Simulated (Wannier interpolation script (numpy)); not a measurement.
# How SrTl turns charge current into spin current

SrTl in the cubic space group Pm3̄m, a = 4.032 Å. The sum runs over 76 × 76 × 76 k-points of a Wannier model, built from a PBE run with spin–orbit coupling in the unnamed code on 4 × 4 × 4 points, with Fermi occupations at 300 K. σ^z_xy is the flow along x of spin along z, driven by a field along y. Values are in (ħ/e) S/cm and double in the other common unit, ħ/2e. In this cubic crystal one number holds for every such set of perpendicular axes, up to the sign.

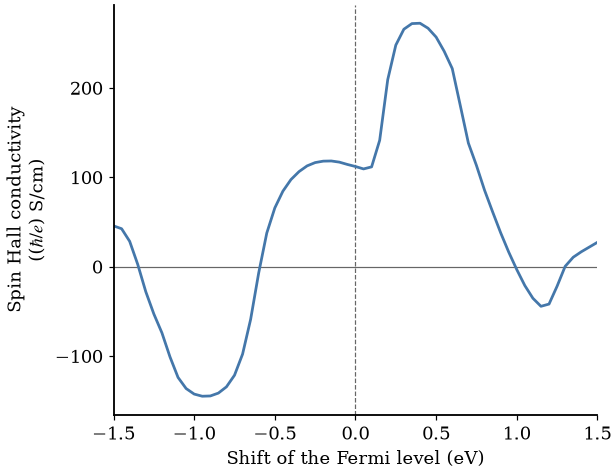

## Questions

1. What spin Hall conductivity does the plot give for the neutral crystal?
2. Where does the curve lie farthest from zero?
3. Would a small change of filling matter?

## Answers

1. 112 (ħ/e) S/cm.
2. At +0.40 eV, where it reaches 272 (ħ/e) S/cm.
3. Not much: within ±0.1 eV the value runs from 109 to 117 (ħ/e) S/cm.

Quantum ESPRESSO, with its own potentials, gives 147 (ħ/e) S/cm for the same cell, so the digits say more than the method can. Small kinks in the curve can come from the finite mesh. The horizontal axis shifts the Fermi level through fixed bands, a rough stand-in for doping or alloying. Impurity scattering (skew scattering, side jump) isn't included.

Unless a measurement is named, the values are calculated.

The run (Wannier interpolation script, sums over meshes up to 76×76×76, PBE, spin-orbit, SrTl, 2 atoms, k-mesh 4×4×4, cutoff 420 eV) took 29 s on 2 threads of Arm Neoverse V1, shared host. The earlier runs whose files it reads are not counted.
